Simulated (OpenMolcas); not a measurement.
# Multiconfigurational calculation, with input and output: V⁴⁺

- system: V⁴⁺, among 3 point charges of −1.5 e at 2.01 Å, trigonal planar (D3h), whose field is part of the energies.
- method: state-averaged SS-CASPT2, IPEA shift 0.25, imaginary shift 0.1 hartree, closed shells 3s 3p correlated, active space 1 electron in the shell 3d, basis ANO-RCC-VDZP, DKH2 scalar Hamiltonian, spin-orbit coupling by RASSI with atomic mean-field integrals (OpenMolcas)

## Log (extracts)
```
--- CASPT2 ---
Orbital specifications:
      -----------------------

      Symmetry species                           1
                                                 a
      Frozen orbitals                            5
      Inactive orbitals                          4
      Active orbitals                            5
      Secondary orbitals                        20
      Deleted orbitals                           0
      Number of basis functions                 34
Type of calculation                        SS-CASPT2
      Fock operator                              state-specific
      IPEA shift                                 0.25
      Real shift                                 0.00
      Imaginary shift                            0.10
      The input orbitals will be transformed to quasi-canonical
Reference energy:        -949.4400589760
      E2 (Non-variational):      -0.1931405387
      Shift correction:          -0.0000666144
      E2 (Variational):          -0.1932071531
      Total energy:            -949.6332661292
      Residual norm:              0.0000002854
      Reference weight:           0.96635
      Contributions to the CASPT2 correlation energy
      Active & Virtual Only:         -0.0000000001
      One Inactive Excited:          -0.0366395778
      Two Inactive Excited:          -0.1565009608
Reference energy:        -949.4357432056
      E2 (Non-variational):      -0.1929918949
      Shift correction:          -0.0000663792
      E2 (Variational):          -0.1930582741
      Total energy:            -949.6288014796
      Residual norm:              0.0000002867
      Reference weight:           0.96641
      Contributions to the CASPT2 correlation energy
      Active & Virtual Only:         -0.0000000000
      One Inactive Excited:          -0.0365047391
      Two Inactive Excited:          -0.1564871558
::    CASPT2 Root  1     Total energy:   -949.63326613
::    CASPT2 Root  2     Total energy:   -949.62880148
::    CASPT2 Root  3     Total energy:   -949.62880144
::    CASPT2 Root  4     Total energy:   -949.60386600
::    CASPT2 Root  5     Total energy:   -949.60339035
```

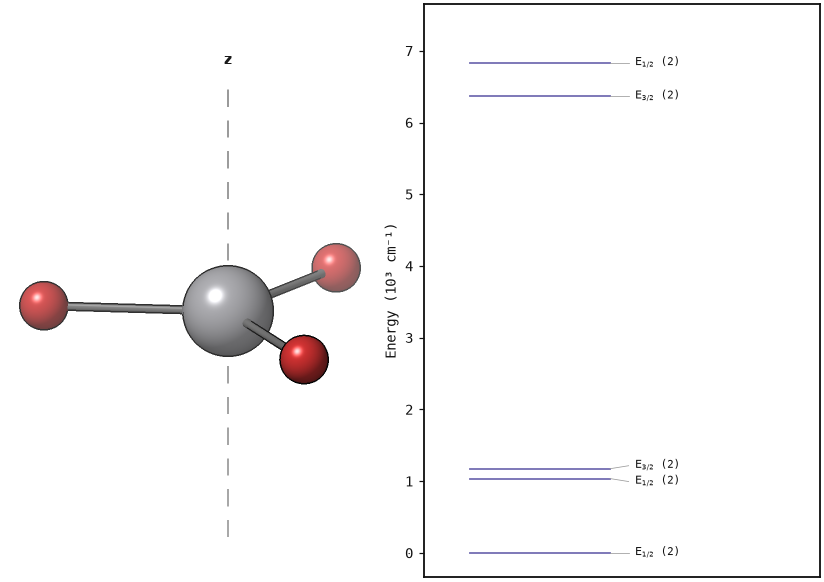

**Figure 1.** V⁴⁺ (3d) among 3 point charges of −1.5 e at 2.01 Å, arranged as: trigonal planar (D3h), with its levels. Labels give the representation in O, Td, D4 or D3 as the site allows (double group for half-integer spin) where it could be assigned and, in brackets, the degeneracy; spin-free states, where drawn, share the zero of the spin-orbit levels. The ground level is E₁/₂, a Kramers doublet, 100 % from states of spin multiplicity 2. Its principal g values are 0.48, 0.48 and 1.83, easy-axis. The next level lies at 1,040 cm⁻¹ (E₁/₂).

## The input
```
&GATEWAY
Coord
1

V 0.0 0.0 0.0
Basis=ANO-RCC-VDZP
Group=NoSym
NoMove
AngMom=0.0 0.0 0.0
AMFI
XField
3 Angstrom 0
2.010000 0.000000 0.000000 -1.500000
-1.005000 1.740711 0.000000 -1.500000
-1.005000 -1.740711 0.000000 -1.500000
&SEWARD
&RASSCF
FileOrb=start.orb
Symmetry=1
Spin=2
nActEl=1 0 0
Inactive=9
Ras2=5
CIRoot=5 5 1
SDav=5
CIMx=300
Iter=120 100
PrWF=0.3
OrbListing=Nothing
MaxOrb=0
>>> COPY $Project.JobIph JOB001
&RASSI
NrOfJobIphs=1 5
1 2 3 4 5
IphNames
JOB001
EJob
SpinOrbit
DIPRint=1.0
SOCoupling=1000.0
Subsets=2
Property=9
'ANGMOM' 1 'ANGMOM' 2 'ANGMOM' 3 'MLTPL  1' 1 'MLTPL  1' 2 'MLTPL  1' 3
'AMFI' 1 'AMFI' 2 'AMFI' 3
SOProperty=3
'ANGMOM' 1 'ANGMOM' 2 'ANGMOM' 3
>>> COPY JOB001 $Project.JobIph
&CASPT2
Multistate=5 1 2 3 4 5
NoMult
Frozen=5
IPEA=0.25
Imaginary=0.1
MaxIter=60
WThr=0.0 0.3 0.05
PrWF=0.5
NoMix
```

The file start.orb holds starting orbitals from an earlier step. A driver script formed the levels outside the program, from RASSI's spin-orbit matrix and the CASPT2 energies (for multi-state variants, the effective Hamiltonian), averaged over the components of each term or state. The log and the time are those of the CASPT2 step.

Run as:
```bash
OMP_NUM_THREADS=1 MOLCAS_MEM=1689 MOLCAS_PROJECT=a pymolcas a.inp > a.log  # once for each step of the input, in one work folder
```

## Results in brief

```tsv
quantity	value
outcome	converged
energy of the lowest spin-free term	−949.63327 hartree
energy of the lowest spin-orbit level	−949.63366 hartree
CASPT2 correlation energy	−0.1932 hartree
largest spread among components of a term	104.4 cm⁻¹
lowest reference weight	0.966
hardware	1 thread of Arm Neoverse V1, 24 GiB of memory available, shared host
wall time	0.83 s
```

## Notes

The components of ²E, which symmetry makes degenerate, are split by 104 cm⁻¹ in CASPT2. This is an artefact; the levels of such states rest on averages and are uncertain by about as much. Caveats: point charges lack covalency, field too small at true ligand charges.
